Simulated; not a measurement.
# Magnetic state of GdSi2Rh2 from several starts

Wanted: the moments of GdSi2Rh2 and the energy of each order that was tried.

Program: an electronic-structure code. Level of theory: LDA with U = 6 eV on Gd f; plane-wave spin-polarised DFT, collinear, default PAW files, self-consistent single point. Results are calculated unless marked as measured.

## 1. Starting point

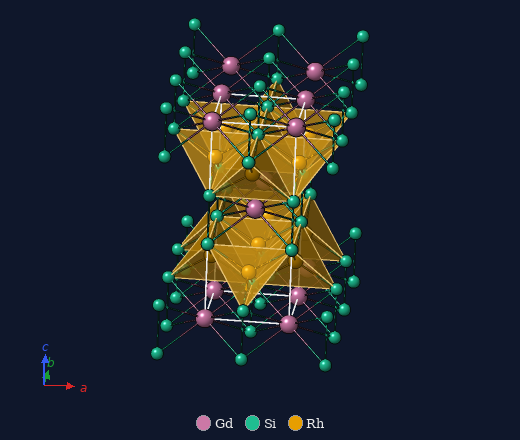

The starting structure, seen slightly off an axis (gadolinium pink, silicon teal, rhodium orange). 1×2×1 cells are drawn. This picture shows the conventional cell, with its axes. Some periodic images of atoms are drawn too.

## 2. Start 1: ferro +

A self-consistent run from these starting moments shows which magnetic state they lead to.

All moments start parallel, the simplest order.

File input.yaml:

```yaml
crystal:
  lattice:
    - [-2.02712119, 2.02712119, 5.00636848]
    - [2.02712119, -2.02712119, 5.00636848]
    - [2.02712119, 2.02712119, -5.00636848]
  atoms:
    - { symbol: Gd, position: [0.0, 0.0, 0.0], spin: 7.0 }
    - { symbol: Si, position: [0.62313372, 0.62313372, 0.0] }
    - { symbol: Si, position: [0.37686628, 0.37686628, 0.0] }
    - { symbol: Rh, position: [0.75, 0.25, 0.5] }
    - { symbol: Rh, position: [0.25, 0.75, 0.5] }
magnetization:
  spin_polarized: true
kpoints:
  mp_grid: { grid: [14, 14, 14] }
hamiltonian:
  xc: lda
  hubbard: { sites: [{ species: Gd, l: f, u_eff: 6.0 }] }
scf:
  occupations: { method: fermi_dirac, width: 0.05 }
checkpoint:
  write: ground.run
  compress: false
  write_wavefunctions: false
  write_every: 100000
```

On the command line:

```sh
> dft run input.yaml --threads 4 --pin off --max-ram 8192MiB --backend cpu --events-out ev --progress --plain --runs-dir out
```

Numbers of over 12 decimals in the logs are rounded to 6 here.

The program printed:

```text
basis.fft_grid_basis auto: the FFT boxes are laid along the combinations [[1, 0, 1], [0, 1, 1], [0, 0, 1]] of the cell's own vectors, 4.054, 4.054 and 5.769 Å long. The dense box has 30×30×40 points. Along the cell's own vectors, as sized, it would have 40×40×40, 1.78 times as many. Of the 16 symmetry operations that the crystal satisfies within crystal.symmetry.tolerance (time reversal apart; of a slab, those that k [...]
Gd: projections on atomic orbitals take those of the free atom [Kr 4d10] 4f7 5s2 5p6 5d1 6s2, of charge +0.00 (hamiltonian.pseudopotentials.projection_atoms); the dataset's partial waves leave at most 2.5e-4 of an orbital's norm unspanned inside its sphere
Si: projections on atomic orbitals take those of the free atom [Ne] 3s2 3p2, of charge +0.00 (hamiltonian.pseudopotentials.projection_atoms); the dataset's partial waves leave at most 6.1e-8 of an orbital's norm unspanned inside its sphere
Rh: projections on atomic orbitals take those of the free atom [Ar 3d10] 4s2 4p6 4d8 5s1, of charge +0.00 (hamiltonian.pseudopotentials.projection_atoms); the dataset's partial waves leave at most 8.9e-6 of an orbital's norm unspanned inside its sphere
Engine: dft, aarch64-unknown-linux-gnu
Pseudopotentials: kind: paw
Pseudopotential: Gd, paw, valence charge 18, recommended cutoff 420 eV (normal), Gd.paw
Pseudopotential: Si, paw, valence charge 4, recommended cutoff 420 eV (normal), Si.paw
Pseudopotential: Rh, paw, valence charge 17, recommended cutoff 420 eV (normal), Rh.paw
Functional definition: SPW92
  exchange = slater_x
  correlation = pw_c
Crystal: 5 atoms, lattice volume = 82.289 Å³
Basis set: ecut = 420 eV, 1629 PW (Γ), FFT grids on a1+a3, a2+a3, a3
Bands: 41, of which v1, the nominal top of the filled ones, is band 30 counted from 1 (29 counted from 0)
Symmetry: 16 space group operations
Space group: I4/mmm (ITA 139), of the structure as read, at distance tolerance 4.3e-5 Å
Magnetic group: BNS 139.531 (UNI 1191), of the structure as read, at distance tolerance 4.3e-5 Å
k-points: 244 of 2744
Non-local potential: Gd, projectors of the file, l = 0: 3, l = 1: 2, l = 2: 2, l = 3: 3
Non-local potential: Si, projectors of the file, l = 0: 2, l = 1: 2, l = 2: 2
Non-local potential: Rh, projectors of the file, l = 0: 3, l = 1: 2, l = 2: 2, l = 3: 1
PAW form: soft (Blöchl's): semilocal exchange-correlation on the pseudo side does not see the compensation charge
PAW frozen core: Gd, regenerated for the run's functional, and the local potential with it (the file was generated under x = pbe(κ = 0.804, μ = 0.219515), c = pbe(β = 0.066725))
PAW frozen core: Si, regenerated for the run's functional, and the local potential with it (the file was generated under x = pbe(κ = 0.804, μ = 0.219515), c = pbe(β = 0.066725))
PAW frozen core: Rh, regenerated for the run's functional, and the local potential with it (the file was generated under x = pbe(κ = 0.804, μ = 0.219515), c = pbe(β = 0.066725))
PAW one-centre angular grid: Gd, 590 points (default); XC on 64 Gauss nodes
PAW one-centre angular grid: Si, 110 points (default); XC on 64 Gauss nodes
PAW one-centre angular grid: Rh, 590 points (default); XC on 64 Gauss nodes
Initial density: superposition of atomic densities (chi_scale 0.1, normalization cell, long waves kept (reshape's long-wave potential 0.00 eV rms))
Starting moments: Σ|m| = 7 μB on 1 of 5 sites
Initial wavefunctions: pseudopotential atomic-orbital guess
Functional: x = slater, c = lda
SCF iter   1: F=—  HF=-22913.107358 eV  |F-HF|=—  |Δ(HF+E_count)|=         —  Δρ=9.45e-2 (↑9.45e-2 ↓9.45e-2)  dr2=4.80e1  dr2_m=1.74e-1  M=7.041 μB ∫|m|=7.124 μB  β_m=0.30  ethr=3.10e-3  ⟨swp⟩=6.4  Hψ=77902  notcnv=0
Mixer restart at iter 1: flushing history
preconditioner: auto → Kerker (q_TF=auto, 2.588 Å⁻¹)  [metal: Δε(μ)=0.002 eV  Ē_g=9.650 eV  σ=0.050 eV  W_gap=0.01  n_scr=32 (ndim 8)  ℏωp=26.5 eV  f_vac=0.000  D(μ)=3.58/eV (n_scr^D=32)]
spin=Collinear: Kerker preconditioning applied to the charge; magnetization (m = ρ↑ − ρ↓) channel mixes plain (no charge-response kernel on spin).
SCF iter   2: F=—  HF=-22906.813253 eV  |F-HF|=—  |Δ(HF+E_count)|=    6.29e0  Δρ=3.61e-2 (↑3.05e-2 ↓3.61e-2)  dr2=4.05e0  dr2_m=1.62e-1  M=7.101 μB ∫|m|=7.147 μB  β_m=0.36  ethr=3.10e-3  ⟨swp⟩=3.1  Hψ=46242  notcnv=0  defer=668
SCF iter   3: F=—  HF=-22906.542790 eV  |F-HF|=—  |Δ(HF+E_count)|=   2.70e-1  Δρ=1.96e-2 (↑1.19e-2 ↓1.96e-2)  dr2=2.17e-1  dr2_m=1.02e-1  M=7.174 μB ∫|m|=7.209 μB  β_m=0.68  ethr=3.10e-3  ⟨swp⟩=2.6  Hψ=35702  notcnv=0  defer=619
SCF iter   4: F=—  HF=-22907.056996 eV  |F-HF|=—  |Δ(HF+E_count)|=   5.14e-1  Δρ=5.35e-3 (↑4.32e-3 ↓5.35e-3)  dr2=7.96e-2  dr2_m=3.19e-4  M=7.219 μB ∫|m|=7.260 μB  β_m=0.62  ethr=3.62e-4  ⟨swp⟩=2.7  Hψ=41171  notcnv=0  defer=619
SCF iter   5: F=—  HF=-22907.044330 eV  |F-HF|=—  |Δ(HF+E_count)|=   1.27e-2  Δρ=1.81e-3 (↑1.81e-3 ↓1.63e-3)  dr2=1.26e-2  dr2_m=1.88e-5  M=7.227 μB ∫|m|=7.272 μB  β_m=0.81  ethr=1.33e-4  ⟨swp⟩=3.0  Hψ=38724  notcnv=0  defer=619
SCF iter   6: F=—  HF=-22907.040406 eV  |F-HF|=—  |Δ(HF+E_count)|=   3.92e-3  Δρ=5.02e-4 (↑4.89e-4 ↓5.02e-4)  dr2=1.55e-3  dr2_m=4.70e-6  M=7.227 μB ∫|m|=7.274 μB  β_m=0.82  ethr=2.10e-5  ⟨swp⟩=2.6  Hψ=34354  notcnv=0  defer=610
SCF iter   7: F=—  HF=-22907.039995 eV  |F-HF|=—  |Δ(HF+E_count)|=   4.10e-4  Δρ=1.70e-4 (↑1.41e-4 ↓1.70e-4)  dr2=1.16e-4  dr2_m=4.73e-7  M=7.228 μB ∫|m|=7.275 μB  β_m=0.91  ethr=2.58e-6  ⟨swp⟩=2.0  Hψ=32910  notcnv=0  defer=610
SCF iter   8: F=—  HF=-22907.039979 eV  |F-HF|=—  |Δ(HF+E_count)|=   1.67e-5  Δρ=5.20e-5 (↑4.86e-5 ↓5.20e-5)  dr2=5.40e-6  dr2_m=4.85e-8  M=7.229 μB ∫|m|=7.276 μB  β_m=0.95  ethr=1.94e-7  ⟨swp⟩=2.0  Hψ=30724  notcnv=0  defer=610
SCF iter   9: F=—  HF=-22907.039977 eV  |F-HF|=—  |Δ(HF+E_count)|=   1.25e-6  Δρ=1.43e-5 (↑1.35e-5 ↓1.43e-5)  dr2=8.46e-7  dr2_m=4.74e-10  M=7.229 μB ∫|m|=7.276 μB  β_m=0.98  ethr=9.00e-9  ⟨swp⟩=2.0  Hψ=29285  notcnv=0  defer=610
SCF iter  10: F=-22907.039977 eV  HF=-22907.039977 eV  |F-HF|=4.47e-8  |Δ(HF+E_count)|=   4.14e-8  Δρ=4.57e-6 (↑3.74e-6 ↓4.57e-6)  dr2=6.83e-8  dr2_m=2.75e-9  M=7.229 μB ∫|m|=7.276 μB  ethr=1.67e-10  ⟨swp⟩=2.0  Hψ=56594  notcnv=0
SCF 1 converged in 10 iterations: F = -22907.039977 eV  dr2 = 6.83e-8
  greatest PAW one-centre occupation: 1.000 electrons in one spin orbital (limit 2), on the Rh atom at site 4 (counted from 0), in its partial waves of l = 0
SCF converged after 10 iterations
Magnetization: 7.2289 μB (33.6144 up, 26.3856 down)
Absolute magnetization: 7.2756 μB (∫|ρ↑−ρ↓|, with the PAW one-centre terms)
Spin contamination: 0.0240 ħ² per cell (⟨S²⟩ above its minimum at these occupations)
Per-site moments (μB) at R_I (Å): [(7.086899, 1.287271), (-0.00296544, 0.986800), (-0.00296544, 0.986800), (0.00509228, 0.986800), (0.00509228, 0.986800)]
Free energy (F): -22907.039977 eV
Harris-Foulkes:  -22907.039977 eV  (|F-HF|=4.47e-8)
Internal energy: -22907.021855 eV  (E = F + TS)
E sigma→0 (E₀):  -22907.030916 eV
Entropy (-TS):   -0.018122 eV (-3.624 meV/atom)
Fermi energy:    15.858927 eV
--- Per-component energies (eV) ---
  E_band       = -307.831176
  E_kinetic    = 1644.034863
  E_local      = -6506.500418  (includes V_loc(G=0)·N_el)
  E_nonlocal   = 1063.678939
  E_hartree    = 2542.394516
  E_xc         = -788.748407
  E_vxc        = -911.629875  (∫ρ·V_xc dr)
  E_hubbard    = 0.086547  (on-site DFT+U / exact-exchange correction)
  E_vhub       = -20.888650  (the Hubbard potential's part of the band-sum identity)
  E_paw        = -14144.398519  (= ΣΔE_a)
  E_vpaw       = -661.319401  (= ΣTr[D̂ρ^β])
  E_aug_tail   = 0.001576  (compensation charges beyond the density's cutoff)
  E_ewald      = -6720.263611
  E_core_change = 2.692659  (= ΣΔE_core)
  E_smearing   = -0.018122  (= −TS)
  E_closure    = 0.000000  (closes the sum)
  Σ components = -22907.039977   (vs F -22907.039977, Δ=0.00e0)
Occupation matrices written to <dir>
```

Wall time 66 s (4 threads of Arm Neoverse N1, shared host); peak memory 1.6 GiB; 4.2 min of CPU time.

In the SCF lines HF is the Harris–Foulkes energy and dr2 the Hartree energy of the density residual, in eV; the loop may stop once dr2 is under the threshold and the program's other checks hold. Hψ counts applications of the Hamiltonian.

Site moment by atom:

```
atom  site moment (μB)
 Gd1              7.09
 Si2              0.00
 Si3              0.00
 Rh4              0.01
 Rh5              0.01
```

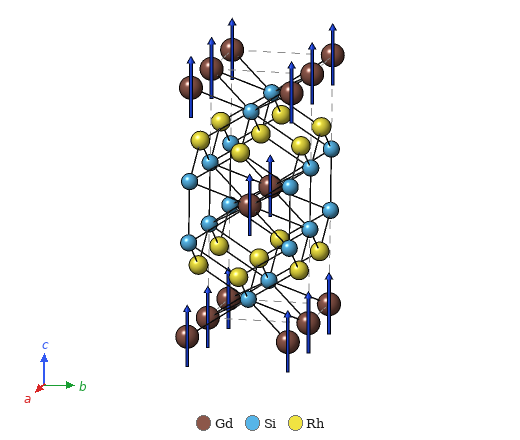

Site moment as arrows, the longest 7.09 μB. Up and down stand for the sign. Arrows give size and sign along the axis of quantisation, drawn up and down the page. 2×1×1 conventional cells are drawn. Some periodic images of atoms are drawn too.

The run ends ferromagnetic, with moments up to 7.09 μB.

## 3. Run 2 (antiferro q=(0,0,1/2) +−)

Wavevectors q are in fractions of the reciprocal vectors of the first cell as typed.

Now an order with opposed moments, at the same cutoff and smearing.

The cell is doubled to 10 atoms to hold this order.

input.yaml, the sections that differ from step 2:

```yaml
crystal:
  lattice:
    - [-2.02712119, 2.02712119, 5.00636848]
    - [2.02712119, -2.02712119, 5.00636848]
    - [4.05424238, 4.05424238, -10.01273696]
  atoms:
    - { symbol: Gd, position: [0.0, 0.0, 0.0], spin: 7.0 }
    - { symbol: Gd, position: [0.0, 0.0, 0.5], spin: -7.0 }
    - { symbol: Si, position: [0.62313372, 0.62313372, 0.0] }
    - { symbol: Si, position: [0.62313372, 0.62313372, 0.5] }
    - { symbol: Si, position: [0.37686628, 0.37686628, 0.0] }
    - { symbol: Si, position: [0.37686628, 0.37686628, 0.5] }
    - { symbol: Rh, position: [0.75, 0.25, 0.25] }
    - { symbol: Rh, position: [0.75, 0.25, 0.75] }
    - { symbol: Rh, position: [0.25, 0.75, 0.25] }
    - { symbol: Rh, position: [0.25, 0.75, 0.75] }
kpoints:
  mp_grid: { grid: [14, 14, 7] }
output:
  write_density: true
  write_potential: true
  elf: true
  volumetric_format: npy
# magnetization, hamiltonian, scf, checkpoint: as in step 2
```

The program printed:

```text
[...]
Crystal: 10 atoms, lattice volume = 164.578 Å³
Basis set: ecut = 420 eV, 3243 PW (Γ), FFT grids on a1−a2, a2, a1+a2+a3
Bands: 81, of which v1, the nominal top of the filled ones, is band 60 counted from 1 (59 counted from 0)
Symmetry: 8 space group operations
[...]
k-points: 228 of 1372
[...]
Starting moments: Σ|m| = 14 μB on 2 of 10 sites
Starting magnetic order: antiferromagnet; a translation exchanges its spin sublattices: spin-degenerate at every k-point
[...]
SCF iter   1: F=—  HF=-45826.237966 eV  |F-HF|=—  |Δ(HF+E_count)|=         —  Δρ=9.45e-2 (↑9.45e-2 ↓9.45e-2)  dr2=9.61e1  dr2_m=3.55e-1  M=0.000 μB ∫|m|=14.398 μB  β_m=0.30  ethr=3.10e-3  ⟨swp⟩=6.0  Hψ=71724  notcnv=0  defer=189
[...]
SCF iter  11: F=-45814.090327 eV  HF=-45814.090327 eV  |F-HF|=3.50e-9  |Δ(HF+E_count)|=   1.03e-8  Δρ=8.20e-7 (↑8.20e-7 ↓8.20e-7)  dr2=6.23e-9  dr2_m=9.32e-12  M=0.000 μB ∫|m|=14.661 μB  ethr=8.33e-11  ⟨swp⟩=10.5  Hψ=84768  notcnv=0
SCF 1 converged in 11 iterations: F = -45814.090327 eV  dr2 = 6.23e-9
[...]
SCF converged after 11 iterations
Magnetization: 0.0000 μB (60.0000 up, 60.0000 down)
Absolute magnetization: 14.6595 μB (∫|ρ↑−ρ↓|, with the PAW one-centre terms)
[...]
Per-site moments (μB) at R_I (Å): [(7.099873, 1.287271), (-7.099873, 1.287271), (-0.000310826, 0.986800), (0.000310826, 0.986800), (-0.000310826, 0.986800), (0.000310826, 0.986800), (2.9271441943924313e-16, 0.986800), (-3.1548942147268205e-16, 0.986800), (-4.296094491547598e-16, 0.986800), (4.2074251635699966e-16, 0.986800)]
Free energy (F): -45814.090327 eV
[...]
Internal energy: -45814.054769 eV  (E = F + TS)
E sigma→0 (E₀):  -45814.072548 eV
Entropy (-TS):   -0.035558 eV (-3.556 meV/atom)
Fermi energy:    15.862364 eV
[...]
--- Band table (eV; the first three rows and the last of 456) ---
  k-point 0 ↑: bands = [... 56 lower, 14.4142, 14.5693, 14.9335, 14.9658, 15.2660, 15.8129, 16.3938, 16.6020, ... 17 higher]
  k-point 1 ↑: bands = [... 56 lower, 14.4676, 14.5996, 14.6318, 14.9728, 15.2396, 16.0291, 16.4248, 16.5999, ... 17 higher]
  k-point 2 ↑: bands = [... 56 lower, 14.2112, 14.3814, 14.8794, 15.0189, 15.1859, 16.2930, 16.2990, 16.5151, ... 17 higher]
  k-point 227 ↓: bands = [... 56 lower, 13.9982, 15.9293, 16.3501, 16.3904, 16.4585, 16.7698, 17.3720, 17.6520, ... 17 higher]
Occupation matrices written to <dir>
```

Run time: 3.6 min. Hardware: 4 threads; peak memory 4.4 GiB.

Site moment by atom:

```
atom  site moment (μB)
 Gd1              7.10
 Gd2             -7.10
 Si3              0.00
 Si4              0.00
 Si5              0.00
 Si6              0.00
 Rh7              0.00
 Rh8              0.00
 Rh9              0.00
Rh10              0.00
```

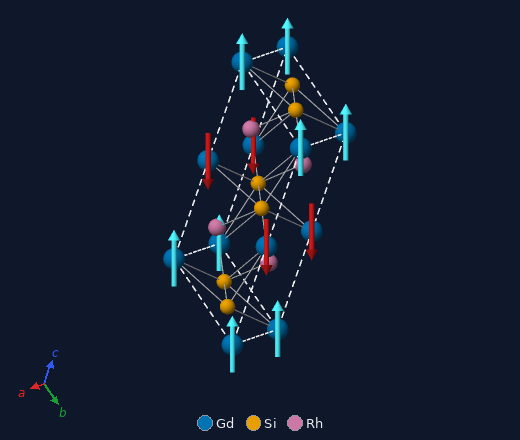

Site moment as arrows, the longest 7.10 μB. Up and down stand for the sign. Arrows give size and sign along the axis of quantisation, drawn up and down the page. The two directions have two colours. Bonds to atoms that aren't drawn are left out. Some periodic images of atoms are drawn too.

The run ends antiferromagnetic, with moments up to 7.10 μB, 1.04 meV an atom below the first run in free energy.

[end of part 1 of 2]

[Logs and program files are shortened in this print: banners, set-up blocks, solver, clock and traceback lines can be left out without a mark of their own.]

[Logs are printed without paths, hosts, clocks, repeated set-up lines and the standing remarks that a program may print on its own settings, such as how far it seeks lower states.]

[Hosts, paths, dates, database ids (printed as entryN), source tags and the programs' standing remarks are cut or masked in the printed files.]

[Where a cell is said to come from a database of computed structures, the database is the Materials Project.]
